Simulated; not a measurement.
## Sr2Ta2O7 (Cmcm): the dielectric response by several routes

Wanted: ε∞ of Sr2Ta2O7 (Cmcm) from perturbation theory, a sum over states and the RPA step of G0W0, with cost.

Main program and level: unnamed code; linear response on LDA, plane waves, PAW.

### Step 1. The starting structure

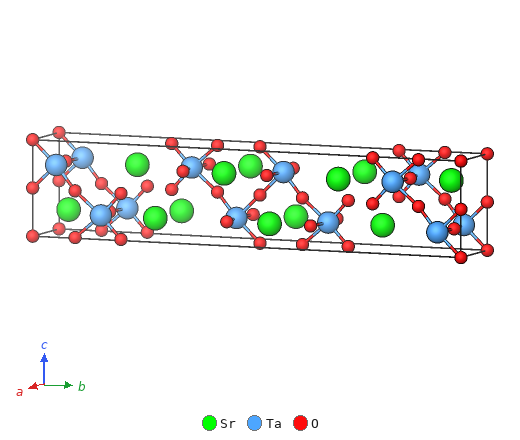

Start, viewed slightly off an axis; strontium green, tantalum blue, oxygen red. This picture shows the conventional cell, with its axes. Some periodic images of atoms are drawn too.

The cell and positions are those that the Materials Project relaxed with its own functionals (PBE, PBE+U or r2SCAN), kept fixed. Spin-orbit coupling is left out unless a step names it. The default PAW set here is soft_2. Its files were made with PBE.

### Step 2. Response to a homogeneous field

ε∞ sets how strongly the crystal screens. Perturbation theory gives it with local fields and without a sum over empty bands.

This step: dielectric response by perturbation theory, LDA, plane waves, PAW.

Input file input.yaml:

```yaml
crystal:
  lattice:
    - [1.98040119, -13.6865885, 0.0]
    - [1.98040119, 13.6865885, 0.0]
    - [0.0, 0.0, 5.7114251]
  atoms:
    - { symbol: Sr, position: [0.28630084, 0.71369916, 0.75] }
    - { symbol: Sr, position: [0.71369916, 0.28630084, 0.25] }
    - { symbol: Sr, position: [0.44684556, 0.55315444, 0.25] }
    - { symbol: Sr, position: [0.55315444, 0.44684556, 0.75] }
    - { symbol: Ta, position: [0.84052799, 0.15947201, 0.25] }
    - { symbol: Ta, position: [0.15947201, 0.84052799, 0.75] }
    - { symbol: Ta, position: [0.94508996, 0.05491004, 0.75] }
    - { symbol: Ta, position: [0.05491004, 0.94508996, 0.25] }
    - { symbol: O, position: [0.0, 0.0, 0.0] }
    - { symbol: O, position: [0.0, 0.0, 0.5] }
    - { symbol: O, position: [0.54672489, 0.45327511, 0.25] }
    - { symbol: O, position: [0.45327511, 0.54672489, 0.75] }
    - { symbol: O, position: [0.90089705, 0.09910295, 0.0081092] }
    - { symbol: O, position: [0.09910295, 0.90089705, 0.9918908] }
    - { symbol: O, position: [0.09910295, 0.90089705, 0.5081092] }
    - { symbol: O, position: [0.90089705, 0.09910295, 0.4918908] }
    - { symbol: O, position: [0.79384552, 0.20615448, 0.48829209] }
    - { symbol: O, position: [0.20615448, 0.79384552, 0.51170791] }
    - { symbol: O, position: [0.20615448, 0.79384552, 0.98829209] }
    - { symbol: O, position: [0.79384552, 0.20615448, 0.01170791] }
    - { symbol: O, position: [0.35098329, 0.64901671, 0.25] }
    - { symbol: O, position: [0.64901671, 0.35098329, 0.75] }
kpoints:
  mp_grid: { grid: [6, 6, 4] }
hamiltonian:
  xc: lda
scf:
  occupations: { method: fixed }
dielectric: {}
```

On the command line:

```
dft run input.yaml --threads 24 --pin off --max-ram 82944MiB --backend cuda --events-out ev --progress --plain --runs-dir out --devices 1 --max-vram 78GiB
```

Numbers of over 12 decimals in the logs are rounded to 6 here.

What it wrote:

```text
GPUs: using 1 of 1 available (devices: 1).
Engine: dft, aarch64-unknown-linux-gnu
Pseudopotentials: kind: paw
Pseudopotential: Sr, paw, valence charge 10, recommended cutoff 420 eV (normal), Sr.paw
Pseudopotential: Ta, paw, valence charge 13, recommended cutoff 420 eV (normal), Ta.paw
Pseudopotential: O, paw, valence charge 6, recommended cutoff 420 eV (normal), O.paw
Functional definition: SPW92
  exchange = slater_x
  correlation = pw_c
concurrent solve slots: 19 of 24 are kept, ahead of what memory takes: no pass of the eigensolver takes more rounds on 19
[...]
Crystal: 22 atoms, lattice volume = 309.616 Å³
Basis set: ecut = 420 eV, 6073 PW (Γ), exchange–correlation on 192×192×80 points (8 copies of the dense FFT grid, shifted against one another)
Bands: 110, of which v1, the nominal top of the filled ones, is band 88 counted from 1 (87 counted from 0)
Symmetry: 8 space group operations
k-points: 76 of 144 (irreducible under 1 space group operation, time reversal used)
Non-local potential: Sr, projectors of the file, l = 0: 3, l = 1: 2, l = 2: 2
Non-local potential: Ta, projectors of the file, l = 0: 3, l = 1: 2, l = 2: 2, l = 3: 1
Non-local potential: O, projectors of the file, l = 0: 2, l = 1: 2, l = 2: 1
PAW form: soft (Blöchl's): semilocal exchange-correlation on the pseudo side does not see the compensation charge
PAW frozen core: Sr, regenerated for the run's functional, and the local potential with it (the file was generated under x = pbe(κ = 0.804, μ = 0.219515), c = pbe(β = 0.066725))
PAW frozen core: Ta, regenerated for the run's functional, and the local potential with it (the file was generated under x = pbe(κ = 0.804, μ = 0.219515), c = pbe(β = 0.066725))
PAW frozen core: O, regenerated for the run's functional, and the local potential with it (the file was generated under x = pbe(κ = 0.804, μ = 0.219515), c = pbe(β = 0.066725))
PAW one-centre angular grid: Sr, 110 points (default); XC on 64 Gauss nodes
PAW one-centre angular grid: Ta, 590 points (default); XC on 64 Gauss nodes
PAW one-centre angular grid: O, 110 points (default); XC on 64 Gauss nodes
Initial density: superposition of atomic densities (neutral atoms: chi_scale 0, normalization atom), corrected by the library's trained network
Initial wavefunctions: pseudopotential atomic-orbital guess
[...]
Functional: x = slater, c = lda
SCF iter   1: F=—  HF=-60315.485693 eV  |F-HF|=—  |Δ(HF+E_count)|=         —  Δρ=1.91e-2  dr2=1.18e0  ethr=1.77e-3  ⟨swp⟩=5.0  Hψ=33110  notcnv=0  defer=1493
preconditioner: auto → Resta (q_TF=auto, 2.483 Å⁻¹)  ε∞=4.6  [insulator: Δε(μ)=2.575 eV  Ē_g=13.047 eV  n_scr=78 (ndim 8)  ℏωp=24.6 eV  f_vac=0.075  ε∞_Penn≈4.6]
SCF iter   2: F=—  HF=-60315.253088 eV  |F-HF|=—  |Δ(HF+E_count)|=   2.33e-1  Δρ=7.21e-3  dr2=9.43e-2  ethr=6.68e-4  ⟨swp⟩=2.2  Hψ=13261  notcnv=0  defer=1482
[...]
SCF iter  15: F=-60315.227609 eV  HF=-60315.227609 eV  |F-HF|=1.46e-11  |Δ(HF+E_count)|=  7.28e-12  Δρ=2.49e-8  dr2=3.50e-12  ethr=1.00e-12  ⟨swp⟩=2.0  Hψ=18131  notcnv=0
SCF 1 converged in 15 iterations: F = -60315.227609 eV  dr2 = 3.50e-12
  greatest PAW one-centre occupation: 1.000 electrons in one spin orbital (limit 2), on the Ta atom at site 5 (counted from 0), in its partial waves of l = 0
the response reads at least the filled bands of the reference SCF and the lowest empty band at each k-point, and that SCF's band table does not vouch for those bands. The notice of the band table in this run's record says why
[...]
NSCF: frozen V_eff on 1 k-points
[...]
NSCF: frozen V_eff on 1 k-points
[...]
DFPT response loops at Γ: preconditioner auto → Resta (q_TF=auto, 2.483 Å⁻¹)  ε∞=4.5 (no band partly filled); β = 1.00, the filter's whole step (`scf.mixing.beta` (0.50) is not read by the response loops at its default; to damp them type it under 1.00, their step now; it binds the ground state too); Broyden in place of MSR1
── the response to a field inside a basis, on 8×8×6 k-points: an SCF that follows is theirs, and a resumed run solves both again ──
[...]
Bands: 89, of which v1, the nominal top of the filled ones, is band 88 counted from 1 (87 counted from 0)
k-points: 60 of 384
[...]
SCF 1 converged in 6 iterations: F = -60314.887667 eV  dr2 = 1.25e-8
[...]
SCF converged after 15 iterations
[...]
k-point 75: bands = ["-59.2900", "-59.2900", "-59.0169", "-59.0169", "-25.9396", "-25.9396", "-25.9004", "-25.9004", "-25.8826", "-25.8826", "-25.6841", "-25.6841", "-25.6567", "-25.6567", "-25.5930", "-25.5930", "-24.4357", "-24.4357", "-23.9921", "-23.9921", "-9.5233", "-9.5233", "-9.0606", "-9.0606", "-8.4985", "-8.4985", "-8.3522", "-8.3522", "-8.0961", "-8.0961", "-7.8555", "-7.8555", "-7.5459", "-7.5459", "-6 [...]
--- Dielectric response (ions clamped): 3 representative field directions + reference, inside a basis on a mesh of 384 k-points (Σ response iterations 18) ---
  ε∞ (high-frequency dielectric tensor):
        4.681048    -0.000000    -0.000000
       -0.000000     4.258286     0.000000
       -0.000000     0.000000     4.619747
  Born effective charges Z* (e; rows j = field, columns β = displacement):
    site 0:
         2.58457   -0.00000   -0.00000
         0.00000    2.82255    0.00000
         0.00000    0.00000    2.76010
    site 1:
         2.58457   -0.00000   -0.00000
         0.00000    2.82255    0.00000
         0.00000    0.00000    2.76010
    site 2:
         2.56208    0.00000    0.00000
         0.00000    2.11465    0.00000
         0.00000    0.00000    2.61443
    site 3:
         2.56208    0.00000    0.00000
         0.00000    2.11465    0.00000
         0.00000    0.00000    2.61443
    site 4:
         7.49213   -0.00000   -0.00000
        -0.00000    6.64115    0.00000
        -0.00000    0.00000    6.12062
    site 5:
         7.49213   -0.00000   -0.00000
        -0.00000    6.64115    0.00000
        -0.00000    0.00000    6.12062
    site 6:
         7.62278   -0.00000   -0.00000
        -0.00000    5.74827    0.00000
        -0.00000    0.00000    8.08719
    site 7:
         7.62278   -0.00000   -0.00000
        -0.00000    5.74827    0.00000
        -0.00000    0.00000    8.08719
    site 8:
        -1.97881    0.00000    0.00000
         0.00000   -2.97432    1.39359
         0.00000    1.74462   -3.62364
    site 9:
        -1.97881    0.00000    0.00000
         0.00000   -2.97432   -1.39359
         0.00000   -1.74462   -3.62364
    site 10:
        -5.79357    0.00000    0.00000
         0.00000   -1.31170   -0.00000
         0.00000   -0.00000   -1.75861
    site 11:
        -5.79357    0.00000    0.00000
         0.00000   -1.31170   -0.00000
         0.00000   -0.00000   -1.75861
    site 12:
        -1.65192    0.00000    0.00000
[...]
site 13:
[...]
site 14:
[...]
site 15:
[...]
site 16:
[...]
site 17:
[...]
site 18:
        -1.71332   -0.00000    0.00000
        -0.00000   -2.73179    1.05765
        -0.00000    1.07015   -2.73943
    site 19:
        -1.71332   -0.00000    0.00000
        -0.00000   -2.73179    1.05765
        -0.00000    1.07015   -2.73943
    site 20:
        -5.75869    0.00000    0.00000
        -0.00000   -1.63952   -0.00000
        -0.00000   -0.00000   -1.24659
    site 21:
        -5.75869    0.00000    0.00000
        -0.00000   -1.63952   -0.00000
        -0.00000   -0.00000   -1.24659
  Z* charge neutrality: 2.139e-2 e pre-enforcement
  solved inside a basis spanned on kpoints, on 8×8×6 k-points, taken by the longest dipole's decay: ε∞ is read to err by 2.6e-2, Z* by 8.1e-2 e (field_mesh: kpoints solves on kpoints); Z* is corrected for what the basis lacks
```

Wall time 32 s (1 × NVIDIA GB200 (shared by 2 runs) with 24 threads of Arm Neoverse V2, shared host); peak memory 10 GiB; 8.1 min of CPU time.

The column dr2 measures how far the density is from self-consistency, as an energy; F and HF (Harris–Foulkes) agree once it is small.

This step gave:

* stated error of ε∞: 0.026

One over ε∞ averages 0.22, near the quarter of exact exchange in PBE0.

High-frequency dielectric tensor:

```
4.68 0.00 0.00
0.00 4.26 0.00
0.00 0.00 4.62
```

Born effective charge (e), principal values of the symmetric part by kind of site:

```
atom  atoms with these values    low  middle   high   mean
 Sr1                        2   2.58    2.76   2.82   2.72
 Sr3                        2   2.11    2.56   2.61   2.43
 Ta5                        2   6.12    6.64   7.49   6.75
 Ta7                        2   5.75    7.62   8.09   7.15
  O9                        2  -4.90   -1.98  -1.70  -2.86
 O11                        2  -5.79   -1.76  -1.31  -2.95
 O13                        4  -5.20   -1.65  -1.51  -2.79
 O17                        4  -3.80   -1.71  -1.67  -2.39
 O21                        2  -5.76   -1.64  -1.25  -2.88
```

In full for O11:

```
-5.79  0.00  0.00
 0.00 -1.31  0.00
 0.00  0.00 -1.76
```

### Step 3. Independent-particle spectrum

The independent-particle spectrum shows where the oscillator strength lies, before excitons and local fields.

This step: independent-particle optics on LDA, plane waves, PAW.

Edit input.yaml of step 2 so:

```diff
@@ -34,2 +34,4 @@
   occupations: { method: fixed }
-dielectric: {}
+  n_extra_bands: 212
+output:
+  optics: { e_range: [0, 25], de: 0.1, sigma: 0.2 }
```

What it wrote:

```text
basis.fft_grid_basis auto: the FFT boxes are laid along the combinations [[1, 1, 0], [0, 1, 0], [0, 0, 1]] of the cell's own vectors, 3.961, 13.829 and 5.711 Å long. The dense box has 27×96×40 points. Along the cell's own vectors, as sized, it would have 96×96×40, 3.56 times as many. Of the 8 symmetry operations that the crystal satisfies within crystal.symmetry.tolerance (time reversal apart; of a slab, those that k [...]
[...]
GPUs: using 1 of 1 available (devices: 1).
[...]
Crystal: 22 atoms, lattice volume = 309.616 Å³
Basis set: ecut = 420 eV, 6073 PW (Γ), FFT grids on a1+a2, a2, a3
Bands: 300, of which v1, the nominal top of the filled ones, is band 88 counted from 1 (87 counted from 0)
Symmetry: 8 space group operations
[...]
k-points: 39 of 144
[...]
SCF iter   1: F=—  HF=-60315.485461 eV  |F-HF|=—  |Δ(HF+E_count)|=         —  Δρ=1.91e-2  dr2=1.17e0  ethr=1.77e-3  ⟨swp⟩=4.9  Hψ=41896  notcnv=0  defer=8173
[...]
SCF iter   5: F=—  HF=-60315.227373 eV  |F-HF|=—  |Δ(HF+E_count)|=   8.10e-4  Δρ=2.37e-4  dr2=1.87e-4  ethr=2.52e-6  ⟨swp⟩=2.0  Hψ=5323  notcnv=0  defer=8184
[...]
SCF 1 converged in 14 iterations: F = -60315.227602 eV  dr2 = 8.63e-12
[...]
SCF converged after 14 iterations
[...]
```

Run time: 25 s. Hardware: 1 × NVIDIA GB200 (shared by 2 runs) with 24 threads; peak memory 10 GiB.

Numbers from this step:

| Item | Value |
| --- | --- |
| ε∞ without local fields (xx, yy, zz) | 4.853, 4.749, 5.022 |
| electrons in the f-sum (xx, yy, zz) | 137.3, 137.3, 137.4 |
| bands in the explicit sum (the static value is completed to all bands) | 300 |

The sum gives ε∞ = 4.85, 4.75 and 5.02 without local fields.

The ε₂ has structure finer than the step of the table below, so its rows give means over 2 eV, whole bins alone (the curve runs from 0 to 25 eV). Peaks (eV: height): xx 5.8: 6.44, 10.4: 4.32, 23.0: 2.84; yy 5.7: 6.64, 8.6: 5.61, 23.1: 2.73; zz 6.0: 8.42, 8.7: 5.03, 22.1: 3.05.

Independent particles, no local fields, Gaussian width 0.2 eV. The ε₂ by photon energy; means over each step:

```
photon energy (eV)      xx    yy      zz
                 2  2.2e-4     0  1.2e-5
                 4    2.38  1.76    2.02
                 6    4.83  4.99    6.30
                 8    3.18  3.96    3.36
                10    4.03  3.94    4.01
                12    2.68  2.08    2.37
                14    1.31  1.23    1.21
                16    1.08  1.21    1.06
                18    1.09  1.11    1.02
                20    1.44  1.57    1.30
                22    2.09  2.14    2.49
                24    1.72  1.66    1.53
```

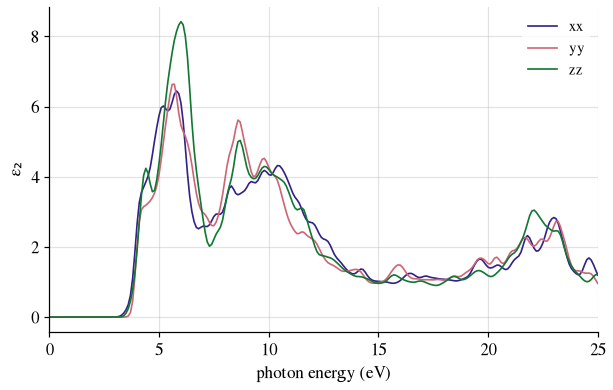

ε₂, plotted against photon energy.

The loss function has structure finer than the step of the table below, so its rows give means over 1 eV, whole bins alone (the curve runs from 0 to 25 eV). Peaks (eV: height): xx 6.5: 0.290, 13.8: 0.778, 14.6: 0.815, 19.9: 0.446, 22.1: 0.440, 24.1: 0.822; yy 14.4: 0.757, 16.4: 0.596; zz 7.1: 0.371, 13.9: 0.807, 24.6: 0.960.

Independent particles, no local fields, Gaussian width 0.2 eV. The loss function by photon energy; means over each step:

```
photon energy (eV)      xx      yy      zz
                 2       0       0       0
                 3  6.9e-4  1.4e-5  2.3e-4
                 4  0.0320  0.0272  0.0270
                 5  0.0828  0.0665  0.0611
                 6   0.173   0.141   0.111
                 7   0.217   0.202   0.280
                 8   0.169   0.131   0.156
                 9   0.188   0.194   0.198
                10   0.208   0.232   0.228
                11   0.270   0.363   0.292
                12   0.383   0.465   0.431
                13   0.557   0.668   0.637
                14   0.731   0.676   0.787
                15   0.732   0.565   0.688
                16   0.520   0.506   0.595
                17   0.515   0.510   0.537
                18   0.473   0.412   0.413
                19   0.358   0.345   0.384
                20   0.416   0.382   0.364
                21   0.375   0.366   0.290
                22   0.384   0.401   0.301
                23   0.368   0.395   0.402
                24   0.685   0.642   0.671
```

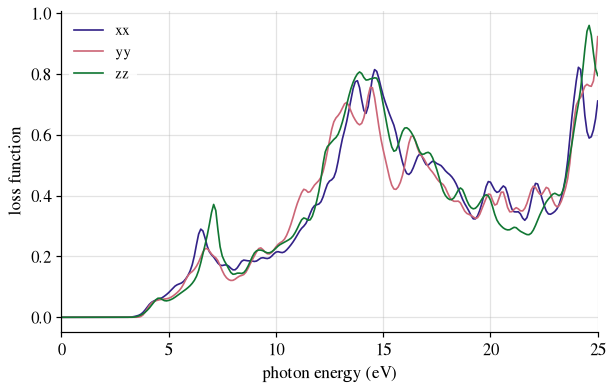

Loss function, plotted against photon energy.

Independent particles, no local fields, Gaussian width 0.2 eV. Table of ε₁ by photon energy:

```
photon energy (eV)       xx        yy       zz
                 0     4.82      4.71     4.99
                 1     4.91      4.79     5.08
                 2     5.22      5.07     5.39
                 3     6.05      5.75     6.19
                 4     8.56      8.39     8.95
                 5     6.17      6.95     7.73
                 6     1.73      2.81     3.21
                 7     2.43      2.33    0.468
                 8     3.20      4.11     3.51
                 9     2.54      1.10     1.38
                10     1.57     0.451    0.888
                11    0.140    -0.249   -0.196
                12  -0.0627  -0.00886   -0.658
                13   -0.224     0.213  -0.0466
                14    0.410     0.531    0.320
                15    0.599     0.904    0.669
                16     1.03     0.881    0.741
                17    0.985     0.980    0.919
                18     1.05      1.21     1.24
                19     1.40      1.46     1.33
                20     1.08      1.21     1.29
                21     1.40      1.39     1.71
                22    0.777     0.754     1.18
                23    0.318     0.519  -0.0854
                24   -0.220    -0.386   -0.533
                25   -0.497    -0.344   -0.239
```

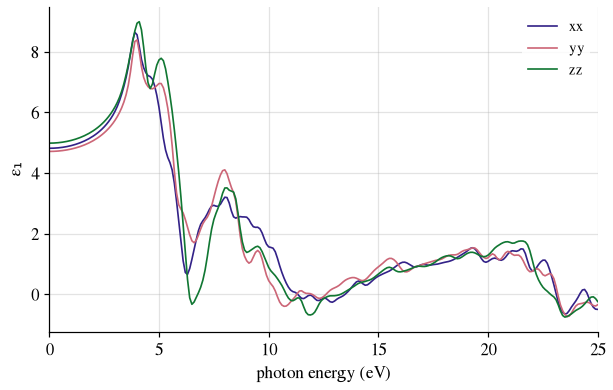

ε₁, plotted against photon energy.

(Part 1 of 2 ends here.)

[Paths, hosts, dates, memory and timing lines, banners, echoed tables and standing remarks are left out of the program output.]

[Logs are printed without paths, hosts, clocks, repeated set-up lines and the standing remarks that a program may print on its own settings, such as how far it seeks lower states.]

[Runs of the session that timed out or met a known fault of the program may be left out.]

[Cells called generated may have been cut or substituted from an entry of the Crystallography Open Database or the Materials Project.]

[Hosts, paths, dates, database ids (printed as entryN), source tags and the programs' standing remarks are cut or masked in the printed files.]
